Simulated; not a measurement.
Run report: C₆H₁₂HfO₆ (charge +1), geometry relaxation (part 1 of 2)

The run: geometry relaxation of C₆H₁₂HfO₆ (cis-Hf(OMe)2(OAc)2), charge +1, multiplicity 2. Method and program: UKS r2SCAN-D4/def2-SVP.

The geometry: r2SCAN-D4/def2-SVP start. Figures and captions count atoms from 1; the log counts them from 0 in places.

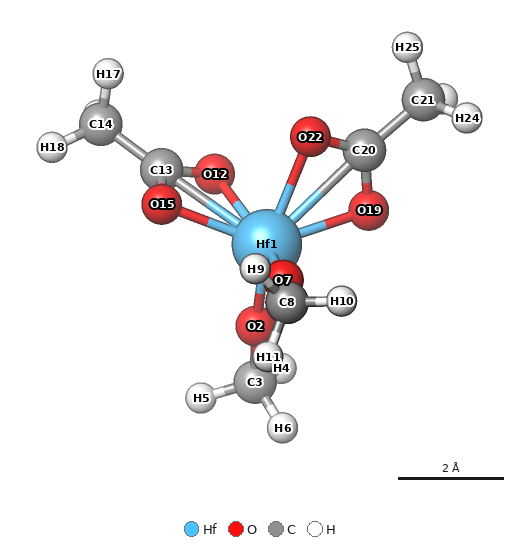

Fig. 1: The structure as given in the input (ball-and-stick view, seen at a tilt; atoms are numbered from 1 in the order of the input). Sticks mark near contacts. Bond lengths as drawn: C–C 1.49 Å, C–H 1.10 to 1.11 Å, C–Hf 2.59 to 2.60 Å, C–O 1.26 to 1.39 Å and Hf–O 1.93 to 2.29 Å.

**The input**
```yaml
crystal:
  periodic: [false, false, false]
  atoms:
    - {symbol: Hf, position_ang: [0.311000, -0.007154, 0.336555]}
    - {symbol: O, position_ang: [0.164766, -0.603332, 2.163364]}
    - {symbol: C, position_ang: [0.018727, -1.188962, 3.414271]}
    - {symbol: H, position_ang: [-0.644895, -2.071287, 3.366114]}
    - {symbol: H, position_ang: [-0.420398, -0.472239, 4.132290]}
    - {symbol: H, position_ang: [0.995506, -1.515769, 3.815785]}
    - {symbol: O, position_ang: [2.142300, 0.564717, 0.150337]}
    - {symbol: C, position_ang: [3.396872, 1.141225, -0.000444]}
    - {symbol: H, position_ang: [3.336958, 2.078703, -0.582454]}
    - {symbol: H, position_ang: [4.081057, 0.454661, -0.532268]}
    - {symbol: H, position_ang: [3.847180, 1.375035, 0.981862]}
    - {symbol: O, position_ang: [-1.953315, 0.195838, 0.123114]}
    - {symbol: C, position_ang: [-1.824191, 1.452071, 0.137005]}
    - {symbol: C, position_ang: [-2.988566, 2.366146, -0.063383]}
    - {symbol: O, position_ang: [-0.644474, 1.942959, 0.292025]}
    - {symbol: H, position_ang: [-3.924977, 1.861453, 0.204397]}
    - {symbol: H, position_ang: [-3.028891, 2.634589, -1.131726]}
    - {symbol: H, position_ang: [-2.852379, 3.292767, 0.509423]}
    - {symbol: O, position_ang: [0.227155, -1.935407, -0.656147]}
    - {symbol: C, position_ang: [0.059487, -1.421599, -1.824857]}
    - {symbol: C, position_ang: [-0.073947, -2.318770, -3.011982]}
    - {symbol: O, position_ang: [0.034519, -0.163719, -1.928579]}
    - {symbol: H, position_ang: [-0.732396, -3.163963, -2.768857]}
    - {symbol: H, position_ang: [0.918898, -2.735489, -3.245550]}
    - {symbol: H, position_ang: [-0.445983, -1.762473, -3.880283]}
basis:
  gaussian: {orbitals: def2-SVP}
total_charge: 1
magnetization: {spin_polarized: true, initial_magnetization: 1}
hamiltonian: {xc: r2scan, dispersion: d4}
scf: {lower_state_search: "off"}
output: {orbitals: {seedname: orbitals}}
relax: {f_tol: 0.03, max_steps: 70}
```

Command:
```bash
dft run in.yaml --threads 2 --pin off --events-out ev --progress --plain --max-ram 22528MiB --backend cuda --devices 0, --max-vram 18GiB
```

**Output**
```
Functional definition: r2SCAN
  name "r2SCAN"
  cite "Furness, Kaplan, Ning, Perdew & Sun, J. Phys. Chem. Lett. 11, 8208 (2020) doi:10.1021/acs.jpclett.0c02405"
  cite "Furness, Kaplan, Ning, Perdew & Sun, J. Phys. Chem. Lett. 11, 9248 (2020) doi:10.1021/acs.jpclett.0c03077"
  parent r2scan
  parameter k0 = 0.174
  parameter k1 = 0.065
  parameter a1 = 4.9479
  exchange = r2scan_x(k0 = k0, k1 = k1, a1 = a1)
  correlation = r2scan_c
these checks for a lower state are left out or cut short: stability, starts, cluster_reference, orbital_swaps, neighbouring_geometries, increment
2816 factors; their error is unknown
mean field evaluation 1: about -19955.0600 eV, gradient 8.4e1 eV
mean field evaluation 2: about -19861.2586 eV, gradient 1.7e2 eV
mean field evaluation 4: about -19977.7385 eV, gradient 3.4e1 eV
mean field evaluation 8: about -19982.6308 eV, gradient 1.1e1 eV
mean field evaluation 16: about -19983.4603 eV, gradient 6.0e-2 eV
mean field evaluation 32: about -19983.3083 eV, gradient 9.8e-4 eV
mean field -19983.30828742 eV, -734.3730343898 hartree, gradient 5.9e-6 eV, S^2 0.757240; 0 other end points of the search recorded, 0 dependent functions left out
the calculation of the forces begins
reference -19983.30832129 eV, -734.3730356345 hartree; 54, 53 occupied and 206, 207 virtual orbitals, 2816 factors
relax step   1: F+E_penalty+E_count = -19983.46966600 eV  Δ(F+E_penalty+E_count) = +0.000e0 eV  max|allowed force component| = 1.420e0 eV/Å  Δτ_max = 0.0000 Å  (36 SCF iters, accepted)
these checks for a lower state are left out or cut short: stability, starts, cluster_reference, orbital_swaps, neighbouring_geometries, increment
2816 factors; their error is unknown
mean field -19983.47027073 eV, -734.3789871665 hartree, gradient 2.9e-6 eV, S^2 0.759501; 0 other end points of the search recorded, 0 dependent functions left out
[... from here on the field's lines of each further geometry are left out, up to the last ...]
relax step   2: F+E_penalty+E_count = -19983.63115263 eV  Δ(F+E_penalty+E_count) = -1.615e-1 eV  max|allowed force component| = 8.740e-1 eV/Å  Δτ_max = 0.0806 Å  (46 SCF iters, accepted)
relax step   3: F+E_penalty+E_count = -19983.69248733 eV  Δ(F+E_penalty+E_count) = -6.133e-2 eV  max|allowed force component| = 6.467e-1 eV/Å  Δτ_max = 0.0948 Å  (42 SCF iters, accepted)
relax step   4: F+E_penalty+E_count = -19983.74334666 eV  Δ(F+E_penalty+E_count) = -5.086e-2 eV  max|allowed force component| = 2.416e-1 eV/Å  Δτ_max = 0.0583 Å  (30 SCF iters, accepted)
relax step   5: F+E_penalty+E_count = -19983.75668726 eV  Δ(F+E_penalty+E_count) = -1.334e-2 eV  max|allowed force component| = 2.191e-1 eV/Å  Δτ_max = 0.1123 Å  (33 SCF iters, accepted)
relax step   6: F+E_penalty+E_count = -19983.77052753 eV  Δ(F+E_penalty+E_count) = -1.384e-2 eV  max|allowed force component| = 9.488e-2 eV/Å  Δτ_max = 0.0403 Å  (30 SCF iters, accepted)
relax step   7: F+E_penalty+E_count = -19983.78189993 eV  Δ(F+E_penalty+E_count) = -1.137e-2 eV  max|allowed force component| = 1.207e-1 eV/Å  Δτ_max = 0.1629 Å  (30 SCF iters, accepted)
relax step   8: F+E_penalty+E_count = -19983.79231613 eV  Δ(F+E_penalty+E_count) = -1.042e-2 eV  max|allowed force component| = 2.638e-1 eV/Å  Δτ_max = 0.1950 Å  (29 SCF iters, accepted)
relax step   9: F+E_penalty+E_count = -19983.80007627 eV  Δ(F+E_penalty+E_count) = -7.760e-3 eV  max|allowed force component| = 1.803e-1 eV/Å  Δτ_max = 0.0968 Å  (26 SCF iters, accepted)
relax step  10: F+E_penalty+E_count = -19983.80875388 eV  Δ(F+E_penalty+E_count) = -8.678e-3 eV  max|allowed force component| = 1.076e-1 eV/Å  Δτ_max = 0.1690 Å  (31 SCF iters, accepted)
relax step  11: F+E_penalty+E_count = -19983.80985029 eV  Δ(F+E_penalty+E_count) = -1.096e-3 eV  max|allowed force component| = 3.268e-1 eV/Å  Δτ_max = 0.1948 Å  (29 SCF iters, accepted)
relax step  12: F+E_penalty+E_count = -19983.81457017 eV  Δ(F+E_penalty+E_count) = -4.720e-3 eV  max|allowed force component| = 2.071e-1 eV/Å  Δτ_max = 0.0850 Å  (26 SCF iters, accepted)
relax step  13: F+E_penalty+E_count = -19983.79201694 eV  Δ(F+E_penalty+E_count) = +2.255e-2 eV  max|allowed force component| = 5.213e-1 eV/Å  Δτ_max = 0.2000 Å  (32 SCF iters, rejected (line search))
relax step  14: F+E_penalty+E_count = -19983.82206157 eV  Δ(F+E_penalty+E_count) = -7.491e-3 eV  max|allowed force component| = 5.807e-2 eV/Å  Δτ_max = 0.0951 Å  (25 SCF iters, accepted)
relax step  15: F+E_penalty+E_count = -19983.82413452 eV  Δ(F+E_penalty+E_count) = -2.073e-3 eV  max|allowed force component| = 8.240e-2 eV/Å  Δτ_max = 0.0775 Å  (25 SCF iters, accepted)
relax step  16: F+E_penalty+E_count = -19983.82516483 eV  Δ(F+E_penalty+E_count) = -1.030e-3 eV  max|allowed force component| = 1.847e-1 eV/Å  Δτ_max = 0.1114 Å  (26 SCF iters, accepted)
relax step  17: F+E_penalty+E_count = -19983.82861880 eV  Δ(F+E_penalty+E_count) = -3.454e-3 eV  max|allowed force component| = 8.516e-2 eV/Å  Δτ_max = 0.0292 Å  (27 SCF iters, accepted)
relax step  18: F+E_penalty+E_count = -19983.82898855 eV  Δ(F+E_penalty+E_count) = -3.698e-4 eV  max|allowed force component| = 1.346e-1 eV/Å  Δτ_max = 0.0318 Å  (27 SCF iters, accepted)
relax step  19: F+E_penalty+E_count = -19983.83119506 eV  Δ(F+E_penalty+E_count) = -2.207e-3 eV  max|allowed force component| = 1.134e-1 eV/Å  Δτ_max = 0.0635 Å  (25 SCF iters, accepted)
relax step  20: F+E_penalty+E_count = -19983.82599371 eV  Δ(F+E_penalty+E_count) = +5.201e-3 eV  max|allowed force component| = 3.442e-1 eV/Å  Δτ_max = 0.1448 Å  (28 SCF iters, rejected (line search))
relax step  21: F+E_penalty+E_count = -19983.74911873 eV  Δ(F+E_penalty+E_count) = +8.208e-2 eV  max|allowed force component| = 1.754e0 eV/Å  Δτ_max = 0.0724 Å  (30 SCF iters, rejected (line search))
relax step  22: F+E_penalty+E_count = -19983.83271370 eV  Δ(F+E_penalty+E_count) = -1.519e-3 eV  max|allowed force component| = 1.208e-2 eV/Å  Δτ_max = 0.0345 Å  (26 SCF iters, accepted)
relax step  23: F+E_penalty+E_count = -19983.83396972 eV  Δ(F+E_penalty+E_count) = -1.256e-3 eV  max|allowed force component| = 8.048e-2 eV/Å  Δτ_max = 0.0764 Å  (26 SCF iters, accepted)
relax step  24: F+E_penalty+E_count = -19983.83462696 eV  Δ(F+E_penalty+E_count) = -6.572e-4 eV  max|allowed force component| = 8.448e-2 eV/Å  Δτ_max = 0.0415 Å  (25 SCF iters, accepted)
relax step  25: F+E_penalty+E_count = -19983.83539888 eV  Δ(F+E_penalty+E_count) = -7.719e-4 eV  max|allowed force component| = 5.676e-2 eV/Å  Δτ_max = 0.0364 Å  (25 SCF iters, accepted)
relax step  26: F+E_penalty+E_count = -19983.83626907 eV  Δ(F+E_penalty+E_count) = -8.702e-4 eV  max|allowed force component| = 4.667e-2 eV/Å  Δτ_max = 0.0546 Å  (25 SCF iters, accepted)
relax step  27: F+E_penalty+E_count = -19983.83630583 eV  Δ(F+E_penalty+E_count) = -3.676e-5 eV  max|allowed force component| = 1.326e-1 eV/Å  Δτ_max = 0.0845 Å  (25 SCF iters, accepted)
the calculation of the forces begins
reference -19983.67571600 eV, -734.3865371409 hartree; 54, 53 occupied and 206, 207 virtual orbitals, 2816 factors
relax step  28: F+E_penalty+E_count = -19983.83656868 eV  Δ(F+E_penalty+E_count) = -2.628e-4 eV  max|allowed force component| = 1.144e-1 eV/Å  Δτ_max = 0.0317 Å  (25 SCF iters, accepted)
these checks for a lower state are left out or cut short: stability, starts, cluster_reference, orbital_swaps, neighbouring_geometries, increment
2816 factors; their error is unknown
mean field -19983.67642628 eV, -734.3865632434 hartree, gradient 1.6e-6 eV, S^2 0.761611; 0 other end points of the search recorded, 0 dependent functions left out
the calculation of the forces begins
reference -19983.67646035 eV, -734.3865644956 hartree; 54, 53 occupied and 206, 207 virtual orbitals, 2816 factors
relax step  29: F+E_penalty+E_count = -19983.83729818 eV  Δ(F+E_penalty+E_count) = -7.295e-4 eV  max|allowed force component| = 2.378e-2 eV/Å  Δτ_max = 0.0105 Å  (27 SCF iters, accepted)
```

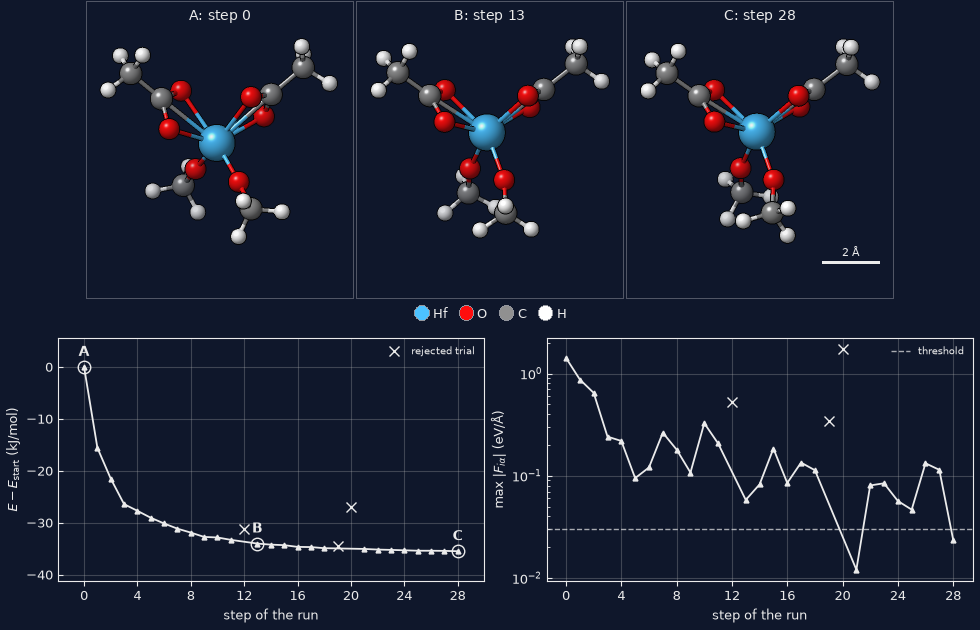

Fig. 2: Frames of the relaxation (ball-and-stick view, seen at a tilt) above the curves, on which the letters mark them (the first geometry is step 0 here and step 1 in the log).

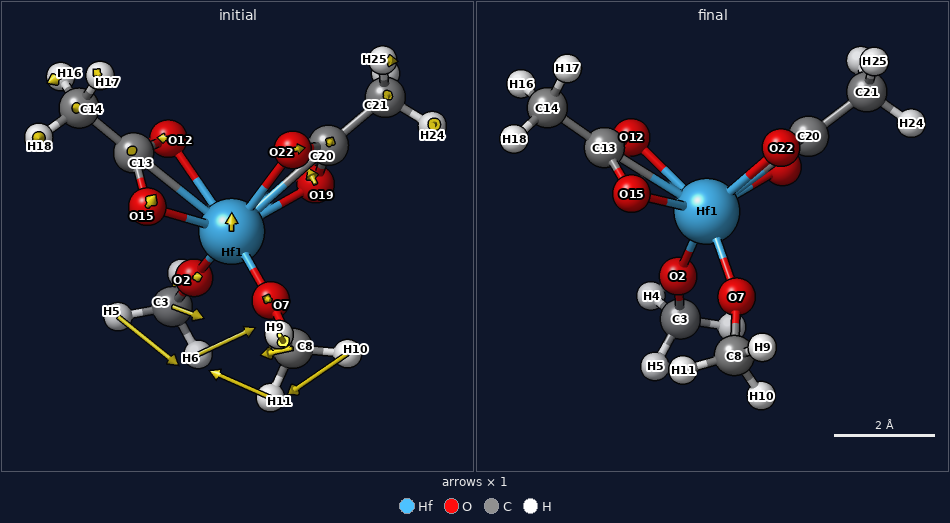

Fig. 3: Before (left) and after (right) the relaxation, at one scale (ball-and-stick view, seen at a tilt). The yellow arrows give the displacements, at true length. H10 moves most after the best rigid fit: 1.71 Å. By element the largest moves are H 1.71 Å, C 0.77 Å, O 0.44 Å, Hf 0.41 Å. Among the contacts that change: Hf1–O12 2.283 → 2.148 Å, Hf1–O22 2.287 → 2.153 Å, Hf1–O2 1.927 → 2.005 Å, Hf1–C20 2.595 → 2.544 Å. Among the angles that change: Hf1–O7–C8 172.7° → 160.2°, Hf1–O2–C3 172.8° → 161.0°, H10–C8–H11 107.9° → 112.2°. Over 28 geometry steps the energy falls by 35.5 kJ/mol. The largest force component goes from 1.4 to 0.024 eV/Å. The line search rejected the trial steps at points 12, 19, 20 (counted from 0) and went back. (Atoms are counted from 1 in the order of the input.)

```
Total energy: -19983.83733225 eV, -734.3924764288 hartree
Atom 0 at     0.022892    -0.007658     0.047105 Å, force    -0.004626    -0.000289    -0.001883 eV/Å
Atom 1 at     0.293572    -0.594849     1.945137 Å, force    -0.004423     0.003605     0.002172 eV/Å
Atom 2 at     0.672305    -1.350492     3.034063 Å, force     0.002584    -0.010099    -0.003840 eV/Å
Atom 3 at    -0.256699    -1.710162     3.531912 Å, force    -0.001768     0.001398     0.002675 eV/Å
Atom 4 at     1.189745    -0.723280     3.782258 Å, force     0.001512     0.004057     0.000969 eV/Å
Atom 5 at     1.269788    -2.229619     2.744094 Å, force     0.002641     0.000289     0.000276 eV/Å
Atom 6 at     1.932941     0.550571     0.296871 Å, force    -0.000168    -0.007637    -0.011143 eV/Å
Atom 7 at     3.026201     1.307040     0.660917 Å, force    -0.010961     0.023779     0.004763 eV/Å
Atom 8 at     3.489195     1.697304    -0.273975 Å, force     0.006133    -0.005533    -0.002764 eV/Å
Atom 9 at     3.796010     0.676085     1.139735 Å, force     0.003382    -0.006961     0.001567 eV/Å
Atom 10 at     2.745972     2.169791     1.286737 Å, force     0.001707    -0.002719     0.005012 eV/Å
Atom 11 at    -2.079516     0.410665     0.191069 Å, force     0.000990     0.001315    -0.005502 eV/Å
Atom 12 at    -1.890291     1.668074    -0.004544 Å, force     0.007043     0.003761     0.013125 eV/Å
Atom 13 at    -3.010636     2.626265    -0.111926 Å, force     0.000726    -0.001077    -0.004260 eV/Å
Atom 14 at    -0.665369     2.033932    -0.129750 Å, force    -0.006370    -0.000998    -0.003817 eV/Å
Atom 15 at    -3.919555     2.218882     0.345997 Å, force     0.000363    -0.000036     0.000396 eV/Å
Atom 16 at    -3.202378     2.798070    -1.185167 Å, force    -0.000797    -0.000544     0.000615 eV/Å
Atom 17 at    -2.726755     3.592771     0.325209 Å, force     0.000680     0.000263    -0.000378 eV/Å
Atom 18 at    -0.174682    -2.027825    -0.686193 Å, force     0.001435    -0.001021    -0.002077 eV/Å
Atom 19 at    -0.066764    -1.636082    -1.905933 Å, force    -0.005348    -0.003974     0.002436 eV/Å
Atom 20 at    -0.144415    -2.581770    -3.039486 Å, force     0.001660     0.000500    -0.000093 eV/Å
Atom 21 at     0.128526    -0.376659    -2.071298 Å, force     0.003004     0.002247     0.000957 eV/Å
Atom 22 at    -0.956547    -3.302079    -2.867530 Å, force     0.000189     0.000297     0.000529 eV/Å
Atom 23 at     0.794475    -3.160183    -3.066349 Å, force     0.000063    -0.000624    -0.000201 eV/Å
Atom 24 at    -0.268002    -2.048792    -3.988941 Å, force     0.000349     0.000002     0.000464 eV/Å
Dipole moment:     0.461919    -0.011153     0.415899 e Å
Checks for a lower state left out: stability, starts, cluster_reference, orbital_swaps, neighbouring_geometries, increment
```

**Trajectory as extended XYZ (Å, eV, eV/Å), 9 of the 29 frames kept, from step=1 to step=29**
```
25
Properties=species:S:1:pos:R:3:forces:R:3 step=1 energy=-19983.46967
Hf    0.3110   -0.0072    0.3366   -1.4199   0.0088  -1.4042
O     0.1648   -0.6033    2.1634    0.0439  -0.5266   1.1623
C     0.0187   -1.1890    3.4143   -0.4842   0.5660   0.2354
H    -0.6449   -2.0713    3.3661    0.1621  -0.1960  -0.2163
H    -0.4204   -0.4722    4.1323    0.1424   0.0347  -0.1267
H     0.9955   -1.5158    3.8158    0.1539  -0.1507  -0.1314
O     2.1423    0.5647    0.1503    1.1810   0.4908   0.0608
C     3.3969    1.1412   -0.0004    0.1645  -0.4515  -0.6000
H     3.3370    2.0787   -0.5825   -0.1996   0.1714   0.2004
H     4.0811    0.4547   -0.5323   -0.1114  -0.0629   0.1683
H     3.8472    1.3750    0.9819   -0.1094   0.1137   0.1780
O    -1.9533    0.1958    0.1231    0.5860  -0.3403   0.2481
C    -1.8242    1.4521    0.1370   -0.9842   0.9535  -0.2241
C    -2.9886    2.3661   -0.0634    0.1739  -0.2450   0.0657
O    -0.6445    1.9430    0.2920    0.4907  -0.6715   0.0987
H    -3.9250    1.8615    0.2044   -0.0125   0.0018  -0.0111
H    -3.0289    2.6346   -1.1317    0.0147  -0.0013  -0.0246
H    -2.8524    3.2928    0.5094    0.0282   0.0067   0.0111
O     0.2272   -1.9354   -0.6561    0.1046   0.6601   0.5202
C     0.0595   -1.4216   -1.8249   -0.1480  -0.9148  -1.0079
C    -0.0739   -2.3188   -3.0120   -0.0325   0.2348   0.1973
O     0.0345   -0.1637   -1.9286    0.2358   0.3193   0.5853
H    -0.7324   -3.1640   -2.7689   -0.0137  -0.0060   0.0238
H     0.9189   -2.7355   -3.2456    0.0280   0.0031   0.0084
H    -0.4460   -1.7625   -3.8803    0.0053   0.0020  -0.0175
```

Run time: the r2SCAN-D4/def2-SVP relaxation behind this (25 atoms in its input) took 86 s (wall time) on one NVIDIA H100 GPU, with 2 threads of AMD EPYC 7R13. The host and GPU were shared, so the time is rough. The program was a development build.
